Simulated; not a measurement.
# Magnetic state of CrTe2 from several starts, part 2 of 2

A self-consistent run ends on one state, which hangs on the start. Several orders of CrTe2 are therefore started and their energies compared.

Plane-wave spin-polarised DFT; first run at PBEsol with U = 3.5 eV on Cr d; each input names its own settings.

So far, largest site moment (μB): step 2 (run 1 (ferro +)) 3.34; step 3 (run 2 (antiferro q=(0,1/2,1/2) +−)) 3.30.

## (4) Start 3: antiferro q=(0,1/2,0) +−

Level of this step: PBEsol with U = 3.5 eV on Cr d; plane-wave spin-polarised DFT, collinear, default PAW files, self-consistent single point.

A self-consistent run from these starting moments shows which magnetic state they lead to.

The shells start from the occupation matrices of the lowest run so far, in the hope that the orders share one orbital state.

This order needs a doubled cell of 6 atoms.

This run holds the same structure in another cell (c 7.305 → 6.200 Å, α 58.1 → 90.0°, β 105.3 → 90.0°).

input.yaml reads:

```yaml
crystal:
  lattice:
    - [3.8632595901, 0.0, 0.0]
    - [-3.8632595902, 6.691361893, 0.0]
    - [0.0, 0.0, 6.1995532122]
  atoms:
    - { symbol: Cr, position: [0.0, 0.0, 0.5], spin: 3.0 }
    - { symbol: Cr, position: [0.0, 0.5, 0.5], spin: -3.0 }
    - { symbol: Te, position: [0.33333333, 0.333333335, 0.25212453] }
    - { symbol: Te, position: [0.33333333, 0.833333335, 0.25212453] }
    - { symbol: Te, position: [0.66666667, 0.166666665, 0.74787547] }
    - { symbol: Te, position: [0.66666667, 0.666666665, 0.74787547] }
magnetization:
  spin_polarized: true
kpoints:
  mp_grid: { grid: [10, 5, 6] }
hamiltonian:
  xc: pbesol
  hubbard:
    occupation_matrices:
      a0_more:
        matrix:
          - [0.9765, 0.0, 0.0, 0.0, 0.0]
          - [0.0, 0.7771, 0.0, 0.0, 0.132]
          - [0.0, 0.0, 0.7771, 0.132, 0.0]
          - [0.0, 0.0, 0.132, 0.8906, 0.0]
          - [0.0, 0.132, 0.0, 0.0, 0.8906]
      a0_less:
        matrix:
          - [0.0527, 0.0, 0.0, 0.0, 0.0]
          - [0.0, 0.1771, 0.0, 0.0, -0.0874]
          - [0.0, 0.0, 0.1771, -0.0874, 0.0]
          - [0.0, 0.0, -0.0874, 0.1158, 0.0]
          - [0.0, -0.0874, 0.0, 0.0, 0.1158]
    sites:
      - { site: 0, l: d, u_eff: 3.5, starting_ns: [{ spin: up, occupation_matrix: a0_more }, { spin: down, occupation_matrix: a0_less }] }
      - { site: 1, l: d, u_eff: 3.5, starting_ns: [{ spin: up, occupation_matrix: a0_less }, { spin: down, occupation_matrix: a0_more }] }
scf:
  occupations: { method: fermi_dirac, width: 0.1 }
  lower_state_search: "off"
checkpoint:
  write: ground.run
  compress: false
  write_wavefunctions: false
  write_every: 100000
```

Started as:

```
dft run input.yaml --threads 4 --pin off --max-ram 8192MiB --backend cpu --events-out ev --progress --plain --runs-dir out
```

Numbers of over 12 decimals in the logs are rounded to 6 here.

What it wrote:

```text
[...]
Crystal: 6 atoms, lattice volume = 160.261 Å³
Basis set: ecut = 420 eV, 3123 PW (Γ)
Bands: 59, of which v1, the nominal top of the filled ones, is band 46 counted from 1 (45 counted from 0)
Symmetry: 4 space group operations
[...]
k-points: 96 of 300
[...]
Starting moments: Σ|m| = 6 μB on 2 of 6 sites
[...]
Free energy (F): -34300.834062 eV
[...]
Internal energy: -34300.734016 eV  (E = F + TS)
E sigma→0 (E₀):  -34300.784039 eV
Entropy (-TS):   -0.100046 eV (-16.674 meV/atom)
Fermi energy:    9.496886 eV
[...]
--- Specified on-site occupations, and those of the state reported ---
  electrons in the specified blocks: 9.9008 specified, 9.8797 found
[...]
Occupation matrices written to <dir>
[key lines of the parts left out:]
SCF converged after 13 iterations
Magnetization: 0.0000 μB (46.0000 up, 46.0000 down)
```

The job ended after 24 s (4 threads of Intel Xeon at 2.70GHz, shared host; peak memory 1.6 GiB; 90 s of CPU time).

Site moment by atom:

| atom | site moment (μB) |
| --- | --- |
| Cr1 | 3.32 |
| Cr2 | -3.32 |
| Te3 | 0.07 |
| Te4 | -0.07 |
| Te5 | -0.07 |
| Te6 | 0.07 |

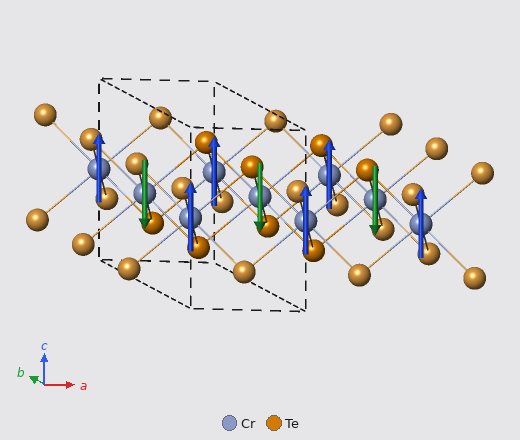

Site moment as arrows, the longest 3.32 μB. Up and down stand for the sign. Arrows give size and sign along the axis of quantisation, drawn up and down the page. The two directions have two colours. 2×1×1 cells are drawn. Some periodic images of atoms are drawn too.

The run ends antiferromagnetic, with moments up to 3.32 μB, 26.4 meV an atom above the first run in free energy.

## (5) Order 4, typed as antiferro q=(0,0,1/2) +−

The shells start from the occupation matrices of the lowest run so far, in the hope that the orders share one orbital state.

This order needs a doubled cell of 6 atoms.

This run holds the same structure in another cell (b 7.727 → 3.863 Å, c 6.200 → 12.399 Å).

input.yaml, the sections that differ from step 4:

```yaml
crystal:
  lattice:
    - [3.8632595901, 0.0, 0.0]
    - [-1.9316297951, 3.3456809465, 0.0]
    - [0.0, 0.0, 12.3991064244]
  atoms:
    - { symbol: Cr, position: [0.0, 0.0, 0.25], spin: 3.0 }
    - { symbol: Cr, position: [0.0, 0.0, 0.75], spin: -3.0 }
    - { symbol: Te, position: [0.33333333, 0.66666667, 0.126062265] }
    - { symbol: Te, position: [0.33333333, 0.66666667, 0.626062265] }
    - { symbol: Te, position: [0.66666667, 0.33333333, 0.373937735] }
    - { symbol: Te, position: [0.66666667, 0.33333333, 0.873937735] }
kpoints:
  mp_grid: { grid: [10, 10, 3] }
# magnetization, hamiltonian, scf, checkpoint: as in step 4
```

What it wrote:

```text
[...]
Crystal: 6 atoms, lattice volume = 160.261 Å³
Basis set: ecut = 420 eV, 3125 PW (Γ)
Bands: 59, of which v1, the nominal top of the filled ones, is band 46 counted from 1 (45 counted from 0)
Symmetry: 12 space group operations
[...]
k-points: 36 of 300
[...]
Starting moments: Σ|m| = 6 μB on 2 of 6 sites
[...]
Free energy (F): -34301.053930 eV
[...]
Internal energy: -34300.959128 eV  (E = F + TS)
E sigma→0 (E₀):  -34301.006529 eV
Entropy (-TS):   -0.094802 eV (-15.800 meV/atom)
Fermi energy:    9.495377 eV
[...]
--- Specified on-site occupations, and those of the state reported ---
  electrons in the specified blocks: 9.9008 specified, 9.8897 found
[...]
Occupation matrices written to <dir>
[key lines of the parts left out:]
SCF converged after 13 iterations
Magnetization: 0.0000 μB (46.0000 up, 46.0000 down)
```

Run time: 11 s. Hardware: 4 threads; peak memory 0.94 GiB.

The run ends antiferromagnetic, with moments up to 3.40 μB, 10.2 meV an atom below the first run in free energy.

## (6) Order 5, typed as ferro +

The same order again, its shells started from the orbital state of the lowest run.

input.yaml reads:

```yaml
crystal:
  lattice:
    - [3.8632595901, 0.0, 0.0]
    - [-1.9316297951, 3.3456809465, 0.0]
    - [0.0, 0.0, 6.1995532122]
  atoms:
    - { symbol: Cr, position: [0.0, 0.0, 0.5], spin: 3.0 }
    - { symbol: Te, position: [0.33333333, 0.66666667, 0.25212453] }
    - { symbol: Te, position: [0.66666667, 0.33333333, 0.74787547] }
magnetization:
  spin_polarized: true
kpoints:
  mp_grid: { grid: [10, 10, 6] }
hamiltonian:
  xc: pbesol
  hubbard:
    occupation_matrices:
      a0_more:
        matrix:
          - [0.9771, 0.0, 0.0, 0.0, 0.0]
          - [0.0, 0.7879, 0.0, 0.0, 0.1262]
          - [0.0, 0.0, 0.7879, 0.1262, 0.0]
          - [0.0, 0.0, 0.1262, 0.893, 0.0]
          - [0.0, 0.1262, 0.0, 0.0, 0.893]
      a0_less:
        matrix:
          - [0.0492, 0.0, 0.0, 0.0, 0.0]
          - [0.0, 0.1688, 0.0, 0.0, -0.0812]
          - [0.0, 0.0, 0.1688, -0.0812, 0.0]
          - [0.0, 0.0, -0.0812, 0.1095, 0.0]
          - [0.0, -0.0812, 0.0, 0.0, 0.1095]
    sites:
      - { site: 0, l: d, u_eff: 3.5, starting_ns: [{ spin: up, occupation_matrix: a0_more }, { spin: down, occupation_matrix: a0_less }] }
scf:
  occupations: { method: fermi_dirac, width: 0.1 }
  lower_state_search: "off"
checkpoint:
  write: ground.run
  compress: false
  write_wavefunctions: false
  write_every: 100000
```

What it wrote:

```text
[...]
Crystal: 3 atoms, lattice volume = 80.131 Å³
Basis set: ecut = 420 eV, 1557 PW (Γ)
Bands: 30, of which v1, the nominal top of the filled ones, is band 23 counted from 1 (22 counted from 0)
Symmetry: 12 space group operations
[...]
k-points: 72 of 600
[...]
Starting moments: Σ|m| = 3 μB on 1 of 3 sites
[...]
Free energy (F): -17150.496259 eV
[...]
Internal energy: -17150.451182 eV  (E = F + TS)
E sigma→0 (E₀):  -17150.473721 eV
Entropy (-TS):   -0.045077 eV (-15.026 meV/atom)
Fermi energy:    9.467581 eV
[...]
--- Specified on-site occupations, and those of the state reported ---
  electrons in the specified blocks: 4.9447 specified, 4.9503 found
[...]
Occupation matrices written to <dir>
[key lines of the parts left out:]
SCF converged after 13 iterations
Magnetization: 2.8348 μB (24.4174 up, 21.5826 down)
```

It took 9.3 s on 4 threads; peak memory 0.63 GiB.

The run ends ferromagnetic, with moments up to 3.34 μB.

It ends on the same state as the earlier run of this order.

## (7) Run 6 (antiferro q=(0,1/2,0) +−)

The same order again, its shells started from the orbital state of the lowest run.

input.yaml, as its differences from that of step 6:

```diff
@@ -3,3 +3,3 @@
     - [3.8632595901, 0.0, 0.0]
-    - [-1.9316297951, 3.3456809465, 0.0]
+    - [-3.8632595902, 6.691361893, 0.0]
     - [0.0, 0.0, 6.1995532122]
@@ -7,4 +7,7 @@
     - { symbol: Cr, position: [0.0, 0.0, 0.5], spin: 3.0 }
-    - { symbol: Te, position: [0.33333333, 0.66666667, 0.25212453] }
-    - { symbol: Te, position: [0.66666667, 0.33333333, 0.74787547] }
+    - { symbol: Cr, position: [0.0, 0.5, 0.5], spin: -3.0 }
+    - { symbol: Te, position: [0.33333333, 0.333333335, 0.25212453] }
+    - { symbol: Te, position: [0.33333333, 0.833333335, 0.25212453] }
+    - { symbol: Te, position: [0.66666667, 0.166666665, 0.74787547] }
+    - { symbol: Te, position: [0.66666667, 0.666666665, 0.74787547] }
 magnetization:
@@ -12,3 +15,3 @@
 kpoints:
-  mp_grid: { grid: [10, 10, 6] }
+  mp_grid: { grid: [10, 5, 6] }
 hamiltonian:
@@ -33,2 +36,3 @@
       - { site: 0, l: d, u_eff: 3.5, starting_ns: [{ spin: up, occupation_matrix: a0_more }, { spin: down, occupation_matrix: a0_less }] }
+      - { site: 1, l: d, u_eff: 3.5, starting_ns: [{ spin: up, occupation_matrix: a0_less }, { spin: down, occupation_matrix: a0_more }] }
 scf:
```

What it wrote:

```text
[...]
Crystal: 6 atoms, lattice volume = 160.261 Å³
Basis set: ecut = 420 eV, 3123 PW (Γ)
Bands: 59, of which v1, the nominal top of the filled ones, is band 46 counted from 1 (45 counted from 0)
Symmetry: 4 space group operations
[...]
k-points: 96 of 300
[...]
Starting moments: Σ|m| = 6 μB on 2 of 6 sites
[...]
Free energy (F): -34300.834062 eV
[...]
Internal energy: -34300.734016 eV  (E = F + TS)
E sigma→0 (E₀):  -34300.784039 eV
Entropy (-TS):   -0.100046 eV (-16.674 meV/atom)
Fermi energy:    9.496883 eV
[...]
--- Specified on-site occupations, and those of the state reported ---
  electrons in the specified blocks: 9.8894 specified, 9.8797 found
[...]
Occupation matrices written to <dir>
[key lines of the parts left out:]
SCF converged after 13 iterations
Magnetization: 0.0000 μB (46.0000 up, 46.0000 down)
```

Run time: 26 s. Hardware: 4 threads; peak memory 1.6 GiB.

The run ends antiferromagnetic, with moments up to 3.32 μB, 26.4 meV an atom above the first run in free energy.

It ends on the same state as the earlier run of this order.

## (8) Run 7 (antiferro q=(0,1/2,1/2) +−)

The same order again, its shells started from the orbital state of the lowest run.

input.yaml, the sections that differ from step 7:

```yaml
crystal:
  lattice:
    - [3.8632595901, 0.0, 0.0]
    - [-3.8632595902, 6.691361893, 0.0]
    - [-1.9316297951, 3.3456809465, 6.1995532122]
  atoms:
    - { symbol: Cr, position: [0.0, 0.75, 0.5], spin: 3.0 }
    - { symbol: Cr, position: [0.0, 0.25, 0.5], spin: -3.0 }
    - { symbol: Te, position: [0.33333333, 0.20727107, 0.25212453] }
    - { symbol: Te, position: [0.33333333, 0.70727107, 0.25212453] }
    - { symbol: Te, position: [0.66666667, 0.79272893, 0.74787547] }
    - { symbol: Te, position: [0.66666667, 0.29272893, 0.74787547] }
kpoints:
  mp_grid: { grid: [10, 5, 10] }
# magnetization, hamiltonian, scf, checkpoint: as in step 7
```

What it wrote:

```text
[...]
Crystal: 6 atoms, lattice volume = 160.261 Å³
Basis set: ecut = 420 eV, 3105 PW (Γ)
Bands: 59, of which v1, the nominal top of the filled ones, is band 46 counted from 1 (45 counted from 0)
Symmetry: 4 space group operations
[...]
k-points: 141 of 500
[...]
Starting moments: Σ|m| = 6 μB on 2 of 6 sites
[...]
Free energy (F): -34300.813158 eV
[...]
Internal energy: -34300.715598 eV  (E = F + TS)
E sigma→0 (E₀):  -34300.764378 eV
Entropy (-TS):   -0.097560 eV (-16.260 meV/atom)
Fermi energy:    9.495170 eV
[...]
--- Specified on-site occupations, and those of the state reported ---
  electrons in the specified blocks: 9.8894 specified, 9.8808 found
[...]
Occupation matrices written to <dir>
[key lines of the parts left out:]
SCF converged after 13 iterations
Magnetization: 0.0000 μB (46.0000 up, 46.0000 down)
```

Run time: 34 s. Hardware: 4 threads; peak memory 2.1 GiB.

The run ends antiferromagnetic, with moments up to 3.30 μB, 29.9 meV an atom above the first run in free energy.

It ends on the same state as the earlier run of this order.

## (9) The states side by side

Lowest of the starts tried; no proof of the ground state. Ranking, by row:

| typed order | final state | order kept | energy over the lowest (meV an atom) | energy (meV a magnetic atom) | largest moment (μB) | net moment (μB a cell) | atoms |
| --- | --- | --- | --- | --- | --- | --- | --- |
| antiferro q=(0,0,1/2) +- | antiferromagnetic | yes | 0 | 0 | 3.398 | 0 | 6 |
| ferro + | ferromagnetic | yes | 10.23 | 30.7 | 3.341 | 2.835 | 3 |
| antiferro q=(0,1/2,0) +- | antiferromagnetic | yes | 36.65 | 109.9 | 3.32 | 0 | 6 |
| antiferro q=(0,1/2,1/2) +- | antiferromagnetic | yes | 40.13 | 120.4 | 3.303 | 0 | 6 |

## (10) Against a Heisenberg model

Couplings from a run on the lowest state (constrained moments), the nearest shells, then any above a tenth of the largest J:

| pair | distance (Å) | mean J (meV) | range within the shell (meV) |
| --- | --- | --- | --- |
| Cr–Cr | 3.86 | 11.5 | 0 |
| Cr–Cr | 6.20 | 1.20 | 0 |
| Cr–Cr | 6.69 | 1.37 | 0 |
| Cr–Cr | 7.30 | -0.0117 | 0 |
| Cr–Cr | 7.73 | -0.812 | 0 |
| Cr–Cr | 9.12 | -1.09 | 2.0 |
| Cr–Cr | 9.91 | -0.144 | 0 |
| Cr–Cr | 10.22 | -0.364 | 0 |

With E = −Σ J e·e over ordered pairs, summed pair by pair out to 11.59 Å, the orders cost (meV a magnetic atom):

| typed order | self-consistent | from the couplings |
| --- | --- | --- |
| antiferro q=(0,0,1/2) +- | 0.0 | 0.0 |
| ferro + | 30.7 | 25.1 |
| antiferro q=(0,1/2,0) +- | 109.9 | 103.8 |
| antiferro q=(0,1/2,1/2) +- | 120.4 | 113.9 |

## (11) Summary of results

```
lowest state found                : antiferromagnetic (typed antiferro q=(0,0,1/2) +−)
largest site moment in that state : 3.40 μB
net moment a cell in that state   : 0 μB
next state                        : ferromagnetic, 30.7 meV a magnetic atom higher
```

What this shows: Of the runs that finished, the antiferromagnetic state from the start «antiferro q=(0,0,1/2) +−» lies lowest, with moments up to 3.40 μB, 31 meV a magnetic atom below the next, a ferromagnetic state. The moments on Cr change by no more than 3 % between the orders, so they keep their size. The couplings rank the orders as the self-consistent runs do; the largest miss is 6.47 meV, on an order at 120 meV.

What this leaves open: The k meshes of the cells are not all equivalent, which blurs small differences. Only free energies at a smearing of 0.1 eV are compared; with states at the Fermi level the differences shift at zero width. Only 4 distinct collinear end states were compared; further patterns, canted and longer-period orders are not in the ranking. The cell is a computed entry of a database, at its computed volume; whether it is the phase that this substance takes at low temperature was not checked, so the results belong to this structure alone. The program's own search for lower states was off in the run that this rests on. This state has no gap, for one spin at least. Whether the real crystal is a metal was not checked: correlation or a distortion that this level or cell lacks can open a gap in such compounds, and a U can create order in a metal.

[Logs and program files are shortened in this print: banners, set-up blocks, solver, clock and traceback lines can be left out without a mark of their own.]

[Logs are printed without paths, hosts, clocks, repeated set-up lines and the standing remarks that a program may print on its own settings, such as how far it seeks lower states.]

[Hosts, paths, dates, database ids (printed as entryN), source tags and the programs' standing remarks are cut or masked in the printed files.]

[Where a cell is said to come from a database of computed structures, the database is the Materials Project.]
